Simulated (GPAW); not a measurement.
**How the form of the self-energy moves the gap of ZrSe2 (P-3m1)**

Aim: compare treatments of exchange, screening and correlation for the gap of ZrSe2 (P-3m1).

Method: LDA and many-body steps on it, plane waves, in GPAW 26.7.0.

The database entry behind the starting cell differs from later determinations by our own check (c about 0.8 % long), so it need not match the best structure at ambient conditions.

## (1) Set-up

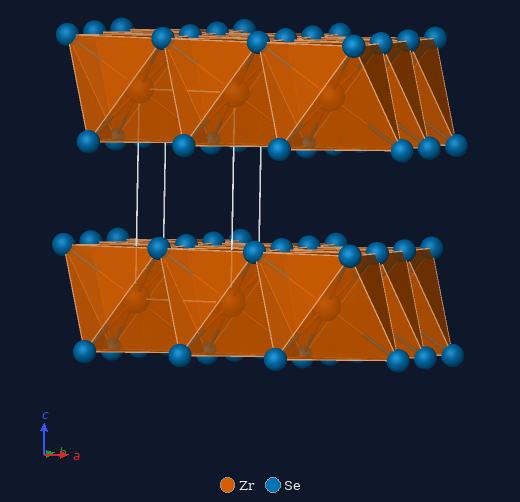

The cell as given, slightly off an axis (zirconium orange, selenium blue). 2×2×1 cells are drawn. Some periodic images of atoms are drawn too.

Structure file:

```cif
data_structure
_symmetry_space_group_name_H-M 'P-3m1'
_symmetry_Int_Tables_number 164
_cell_length_a 3.7980
_cell_length_b 3.7980
_cell_length_c 6.1920
_cell_angle_alpha 90.000
_cell_angle_beta 90.000
_cell_angle_gamma 120.000
_cell_volume 77.35
loop_
_atom_site_label
_atom_site_type_symbol
_atom_site_symmetry_multiplicity
_atom_site_Wyckoff_symbol
_atom_site_fract_x
_atom_site_fract_y
_atom_site_fract_z
_atom_site_occupancy
Zr1 Zr 1 a 0.00000 0.00000 0.00000 1
Se1 Se 2 d 0.33333 0.66667 0.25000 1
```

The cell and positions come from the Crystallography Open Database and are kept as given unless a step says otherwise.

## (2) Empty states on the mesh, 6×6×4 mesh, 185 bands

This step: GPAW 26.7.0; DFT, LDA, plane waves, PAW.

The sums over transitions need many empty states on a uniform mesh; this step solves for them.

run.py reads:

```python
import json
import numpy as np
from gpaw.mpi import world
from gpaw import GPAW

calc = GPAW('gs.gpw').fixed_density(kpts={'size': (6, 6, 4), 'gamma': True},
    parallel={'domain': 1, 'band': 1},
    txt='nscf.txt')
calc.diagonalize_full_hamiltonian(nbands=185)
calc.write('full.gpw', mode='all')
res = {}
kpts = calc.get_ibz_k_points()
res['kpts'] = kpts
res['eigenvalues'] = [calc.get_eigenvalues(kpt=k) for k in range(len(kpts))]
res['n_electrons'] = calc.get_number_of_electrons()

if world.rank == 0:
    with open('result.json', 'w') as f:
        json.dump(res, f, default=lambda x: x.tolist())
```

On the command line:

```
mpirun -n 4 gpaw python run.py
```

Numbers of over 12 decimals in the logs are rounded to 6 here.

The log of the run:

```text
Diagonalizing LCAO Hamiltonian
Converting LCAO to pw mode
convergence criteria:
- Maximum integral of absolute [eigenst]ate change: 4e-08 eV^2 / valence electron
maximum number of iterations: 100

SCF iterations
|iter     |     time |      energy | eigst |  dens |
|iter:   1|  |             | +0.67 |       |
|iter:   2|  |             | -1.17 |       |
|iter:   3|  |             | -2.09 |       |
[...]
|iter:   8|  |             | -6.81 |       |
|iter:   9|  |             | -7.34 |       |
|iter:  10|  |             | -7.74c|       |
SCF steps: 10
  __  _  _
 | _ |_)|_||  |
 |__||  | ||/\| - 26.7.0

Input parameters:
  mode=PW(ecut=450.000000),
  convergence={'density': 1e-06, 'bands': -3},
  gpts=array([20, 20, 32]),
  kpts=MonkhorstPack(size=(6, 6, 4), gamma=True),
  maxiter=100,
  nbands=19,
  occupations=Occupations(name='fermi-dirac', width=0.001, fixmagmom=False),
  parallel={'domain': 1, 'band': 1},
  xc=XC(name='LDA')
Matrix size: 1713x1713
# Writing to full.gpw (mode='all')
  [... matrices ...]

timing:  # [seconds]
  Total: 23.894  # ━━━━━━━━━━━━━━━━━━━━━━━━━━━━━━━━━━━━━━━━━━━━━━━━━━━━━━━━━━
```

The job ended after 28 s (4 MPI ranks of Arm Neoverse V2, shared host; peak memory 1.6 GiB; 1.8 min of CPU time).

This step gave:

* gap: 0.2860 eV
* k of the valence top: 0, 0, 0
* k of the conduction bottom: 0.5, 0.5, 0.5
* least direct gap: 0.9678 eV
* k points computed: 24
* lowest point of the top converged band, above the valence top: 87.7957 eV

On this mesh the gap is 0.286 eV.

## (3) G0W0, Godby-Needs plasmon pole

G0W0 replaces the xc potential by the self-energy, built once from these orbitals. Only a window of levels is corrected, while the sums run over the empty bands that the input names.

This step: G0W0 with a vertex from the rALDA kernel on LDA, plane waves, PAW.

run.py reads:

```python
import json
import numpy as np
from gpaw.mpi import world
from gpaw.response.g0w0 import G0W0

gw = G0W0('full.gpw',
    filename='gw',
    kpts=[0, 23],
    bands=(10, 14),
    ecut=100,
    nbands=175,
    integrate_gamma='WS',
    ppa=True,
    xc='rALDA',
    fxc_mode=None,
    fxc_modes=['GWP', 'GWS', 'GWG'],
    do_GW_too=True)
gw.calculate()
res = {mode: {k: v for k, v in r.items() if k != 'sigma_eskwn'}
       for mode, r in gw.all_results.items()}

if world.rank == 0:
    with open('result.json', 'w') as f:
        json.dump(res, f, default=lambda x: x.tolist())
```

On the command line:

```
mpirun -n 4 gpaw python run.py
```

The log of the run:

```text
Using integrator: PointIntegrator
FrequencyGridDescriptor(from 0.000+0.000j to 0.000+27.211j eV, 2 points)
Nonperiodic BCs:  [False False False]
Using integrator: PointIntegrator
FrequencyGridDescriptor(from 0.000+0.000j to 0.000+27.211j eV, 2 points)
Nonperiodic BCs:  [False False False]
  ___  _ _ _
 |   || | | |
 | | || | | |
 |__ ||_____|
 |___|

BZ k-points: Symmetries present (total): 12

  [... matrices ...]
144 k-points: 6 x 6 x 4 Monkhorst-Pack grid + [1/12,1/12,1/8]
24 k-points in the irreducible part of the Brillouin zone
       k-points in crystal coordinates                weights
   0:     0.00000000    0.00000000    0.00000000          1/144
   1:     0.00000000    0.00000000    0.25000000          2/144
   2:     0.00000000    0.00000000    0.50000000          1/144
   3:     0.16666667    0.00000000   -0.25000000          6/144
   4:     0.16666667    0.00000000    0.00000000          6/144
   5:     0.16666667    0.00000000    0.25000000          6/144
   6:     0.16666667    0.00000000    0.50000000          6/144
   7:     0.33333333   -0.16666667    0.00000000          6/144
   8:     0.33333333   -0.16666667    0.25000000         12/144
   9:     0.33333333   -0.16666667    0.50000000          6/144
          ...
  23:     0.50000000    0.50000000    0.50000000          3/144

Distributing spins, k-points and bands (1 x 2 x 4) over 4 processes
Number of blocks: 1

Quasi particle states:
k-points (IBZ indices): [0, 23]
Band range: (10, 14)
  [... matrices ...]
Computational parameters:
Plane wave cut-off: 100 eV
Number of bands: 175
Coulomb cutoff: None
Broadening: 0.1 eV

fxc modes: GW, GWG, GWP, GWS
Kernel: rALDA
Using Godby-Needs plasmon-pole approximation:
  Fitting energy: i*E0, E0 = 1.000 Hartree
Summing all q:

Calculating screened Coulomb potential
No Coulomb truncation
FrequencyGridDescriptor(from 0.000+0.000j to 0.000+27.211j eV, 2 points)
Removing empty qpoint cache files...

Calculating chi0 body with:
    Ground state adapter containing:
    Number of spins: 1
    Number of kpoints: 144
    Number of irreducible kpoints: 24
    Number of completely occupied states: 12
    Number of partially occupied states: 12
    Occupied states memory: 2.34375 M / cpu

    Linear response parametrization:
    q_c: [1.3877787807814457e-17, 1.3877787807814457e-17, 0.0]
    Number of frequency points: 2
    Planewave cutoff: 100.0
    Number of bands: 175
    Number of planewaves: 161
    Broadening (eta): 1e-06
    comm.size: 4
    kncomm.size: 4
    blockcomm.size: 1

    Memory estimate of potentially large arrays:
        chi0_wGG: 0.791046 M / cpu
Integrating chi0 body.

Symmetries of q_c:
    Direct symmetries (Uq -> q): 12
    Indirect symmetries (TUq -> q): 0
In total 12 allowed symmetries.

  [... matrices ...]
24 groups of equivalent kpoints. 83.333333% reduction.

Integral kind: response function
Integrating chi0 head and wings.

Symmetries of q_c:
    Direct symmetries (Uq -> q): 12
    Indirect symmetries (TUq -> q): 0
In total 12 allowed symmetries.

  [... matrices ...]
24 groups of equivalent kpoints. 83.333333% reduction.

Integral kind: response function wings
Calculating rALDA kernel at 100.0 eV cutoff
q point 0 complete
q point 1 complete
q point 2 complete
q point 3 complete
q point 4 complete
q point 5 complete
[...]
q point 9 complete
q point 10 complete
q point 11 complete
[... the further q-points ...]

Results:
f:      Occupation numbers
eps:     KS-eigenvalues [eV]
vxc:     KS vxc [eV]
exx:     Exact exchange [eV]
sigma:   Self-energies [eV]
dsigma:  Self-energy derivatives
Z:       Renormalization factors
qp:      QP-energies [eV]

k-point 0 (0): (0.000, 0.000, 0.000)                GWP
band       f     eps     vxc     exx   sigma  dsigma       Z      qp
                                                                  GWP
  10   1.000   5.303 -16.066 -17.461   1.253  -0.290   0.775   5.193
  11   1.000   5.353 -15.796 -17.313   1.360  -0.292   0.774   5.231
  12   0.000   6.321 -16.225 -10.600  -4.540  -0.301   0.768   7.154
  13   0.000   6.321 -16.225 -10.600  -4.540  -0.301   0.768   7.154
                                                                  GWS
  10   1.000   5.303 -16.066 -17.461   1.608  -0.255   0.797   5.473
  11   1.000   5.353 -15.796 -17.313   1.731  -0.256   0.796   5.523
[...]
GWG
[...]
GW
[...]
k-point 1 (23): (0.500, 0.500, 0.500)                GWP
band       f     eps     vxc     exx   sigma  dsigma       Z      qp
                                                                  GWP
[...]
GWS
[...]
GWG
[...]
GW
[...]
11   1.000   4.380 -15.356 -17.366   1.759  -0.286   0.777   4.186
  12   0.000   5.639 -14.785  -9.973  -3.856  -0.277   0.783   6.388
  13   0.000   7.775 -17.949 -10.989  -5.370  -0.302   0.768   8.995
```

It took 10 min on 4 MPI ranks; peak memory 4.1 GiB; 41 min of CPU time.

Numbers from this step:

```yaml
gap_with_the_vertex_in_the_polarisability: 1.043 eV
gap_with_the_vertex_in_the_self_energy: 1.213 eV
gap_with_the_vertex_in_both: 1.139 eV
g0w0_gap_on_the_points_computed: 1.126 eV
least_direct_g0w0_gap_on_the_computed_points: 2.025 eV
z_at_the_valence_top: 0.7823
z_at_the_conduction_bottom: 0.7831
starting_gap_on_the_mesh: 0.2860 eV
k_of_the_valence_top: 0, 0, 0
k_of_the_conduction_bottom: 0.5, 0.5, 0.5
```

The gap on the mesh goes from 0.29 eV to 1.13 eV, a correction of +0.84 eV.

## (4) G0W0 with rALDA vertex

run.py: that of step 3 with these lines changed.

```diff
@@ -9,4 +9,4 @@
     bands=(10, 14),
-    ecut=100,
-    nbands=175,
+    ecut=60,
+    nbands=81,
     integrate_gamma='WS',
@@ -14,5 +14,3 @@
     xc='rALDA',
-    fxc_mode=None,
-    fxc_modes=['GWP', 'GWS', 'GWG'],
-    do_GW_too=True)
+    fxc_mode='GWG')
 gw.calculate()
```

On the command line:

```
mpirun -n 4 gpaw python run.py
```

The log of the run:

```text
Using integrator: PointIntegrator
FrequencyGridDescriptor(from 0.000+0.000j to 0.000+27.211j eV, 2 points)
Nonperiodic BCs:  [False False False]
Using integrator: PointIntegrator
FrequencyGridDescriptor(from 0.000+0.000j to 0.000+27.211j eV, 2 points)
Nonperiodic BCs:  [False False False]
  ___  _ _ _
 |   || | | |
 | | || | | |
 |__ ||_____|
 |___|

BZ k-points: Symmetries present (total): 12

  [... matrices ...]
144 k-points: 6 x 6 x 4 Monkhorst-Pack grid + [1/12,1/12,1/8]
24 k-points in the irreducible part of the Brillouin zone
       k-points in crystal coordinates                weights
   0:     0.00000000    0.00000000    0.00000000          1/144
   1:     0.00000000    0.00000000    0.25000000          2/144
   2:     0.00000000    0.00000000    0.50000000          1/144
[...]
9:     0.33333333   -0.16666667    0.50000000          6/144
          ...
  23:     0.50000000    0.50000000    0.50000000          3/144

Distributing spins, k-points and bands (1 x 2 x 4) over 4 processes
Number of blocks: 1

Quasi particle states:
k-points (IBZ indices): [0, 23]
Band range: (10, 14)
  [... matrices ...]
Computational parameters:
Plane wave cut-off: 60 eV
Number of bands: 81
Coulomb cutoff: None
Broadening: 0.1 eV

fxc modes: GWG
Kernel: rALDA
Using Godby-Needs plasmon-pole approximation:
  Fitting energy: i*E0, E0 = 1.000 Hartree
Summing all q:

Calculating screened Coulomb potential
No Coulomb truncation
FrequencyGridDescriptor(from 0.000+0.000j to 0.000+27.211j eV, 2 points)
Removing empty qpoint cache files...

Calculating chi0 body with:
    Ground state adapter containing:
    Number of spins: 1
    Number of kpoints: 144
    Number of irreducible kpoints: 24
    Number of completely occupied states: 12
    Number of partially occupied states: 12
    Occupied states memory: 2.34375 M / cpu

    Linear response parametrization:
    q_c: [1.3877787807814457e-17, 1.3877787807814457e-17, 0.0]
    Number of frequency points: 2
    Planewave cutoff: 60.0
    Number of bands: 81
    Number of planewaves: 97
    Broadening (eta): 1e-06
    comm.size: 4
    kncomm.size: 4
    blockcomm.size: 1

    Memory estimate of potentially large arrays:
        chi0_wGG: 0.287140 M / cpu
Integrating chi0 body.

Symmetries of q_c:
    Direct symmetries (Uq -> q): 12
    Indirect symmetries (TUq -> q): 0
In total 12 allowed symmetries.

  [... matrices ...]
24 groups of equivalent kpoints. 83.333333% reduction.

Integral kind: response function
Integrating chi0 head and wings.

Symmetries of q_c:
    Direct symmetries (Uq -> q): 12
    Indirect symmetries (TUq -> q): 0
In total 12 allowed symmetries.

  [... matrices ...]
24 groups of equivalent kpoints. 83.333333% reduction.

Integral kind: response function wings
Calculating rALDA kernel at 60.0 eV cutoff
q point 0 complete
q point 1 complete
q point 2 complete
[...]
q point 11 complete
q point 12 complete
[... the further q-points ...]

Results:
f:      Occupation numbers
eps:     KS-eigenvalues [eV]
vxc:     KS vxc [eV]
exx:     Exact exchange [eV]
sigma:   Self-energies [eV]
dsigma:  Self-energy derivatives
Z:       Renormalization factors
qp:      QP-energies [eV]

k-point 0 (0): (0.000, 0.000, 0.000)                GWG
band       f     eps     vxc     exx   sigma  dsigma       Z      qp
                                                                  GWG
  10   1.000   5.303 -16.066 -17.461   1.797  -0.259   0.794   5.622
  11   1.000   5.353 -15.796 -17.313   1.916  -0.260   0.793   5.669
  12   0.000   6.321 -16.225 -10.600  -3.974  -0.275   0.784   7.616
[...]
k-point 1 (23): (0.500, 0.500, 0.500)                GWG
band       f     eps     vxc     exx   sigma  dsigma       Z      qp
                                                                  GWG
[...]
12   0.000   5.639 -14.785  -9.973  -3.425  -0.263   0.792   6.738
  13   0.000   7.775 -17.949 -10.989  -4.983  -0.298   0.771   9.298
```

It took 2.3 min on 4 MPI ranks; peak memory 2.3 GiB.

Numbers from this step:

```yaml
quasiparticle_gap_on_the_points_computed: 1.068 eV
least_direct_quasiparticle_gap_on_the_computed_points: 1.946 eV
z_at_the_valence_top: 0.7934
z_at_the_conduction_bottom: 0.7920
starting_gap_on_the_mesh: 0.2860 eV
k_of_the_valence_top: 0, 0, 0
k_of_the_conduction_bottom: 0.5, 0.5, 0.5
```

Against G0W0 in GPAW (6×6×4 mesh, 175 bands, screening to 100 eV, Godby-Needs plasmon pole), the gap moves by −0.058 eV.

## (5) The runs together

Times are wall times on 4 MPI ranks of Arm Neoverse V2, shared host, good to a factor of about two.

| run | mesh | bands | screening cutoff (eV) | DFT gap (eV) | gap on the mesh (eV) | direct (eV) | time |
| --- | --- | --- | --- | --- | --- | --- | --- |
| G0W0, Godby-Needs plasmon pole | 6×6×4 | 175 | 100 | 0.286 | 1.126 | 2.025 | 10 min |
| G0W0 with rALDA vertex | 6×6×4 | 81 | 60 | 0.286 | 1.068 | 1.946 | 2.3 min |

## (6) Results

| Property | Result |
| --- | --- |
| G0W0, Godby-Needs plasmon pole | 1.126 eV |
| G0W0 with rALDA vertex | 1.068 eV |
| known limits | not at the basis limit; no spin-orbit coupling; coarse k mesh |

**Reading.** G0W0 with rALDA vertex: −0.058 eV against G0W0, Godby-Needs plasmon pole, at other bands or cutoff, so not like for like. With the rALDA kernel as a vertex the gap is 1.04 eV (in the polarisability), 1.21 eV (in the self-energy) and 1.14 eV (in both), against 1.13 eV without. Bands and cutoff are finite, so the gap is not at the basis limit. The miss can reach some tenths of an eV and take either sign; the mesh is an error of its own. These stock PAW sets were not made for GW; the filled d or f shell of Se lies in the frozen core, which bears on start and correction. In the G0W0 runs levels were corrected at 2 k points alone, so a gap called «on the mesh» is the least over those, and an edge elsewhere would be missed. The 6×6×4 mesh is coarse for this cell, which bears on the long-range parts of exchange and screening. The many-body steps are scalar-relativistic: spin-orbit coupling is not in them.

[Paths, hosts, dates, memory and timing lines, banners, echoed tables and standing remarks are left out of the program output.]

[Logs are printed without paths, hosts, clocks, repeated set-up lines and the standing remarks that a program may print on its own settings, such as how far it seeks lower states.]

[Runs of the session that timed out or met a known fault of the program may be left out.]

[Hosts, paths, dates, database ids (printed as entryN), source tags and the programs' standing remarks are cut or masked in the printed files.]
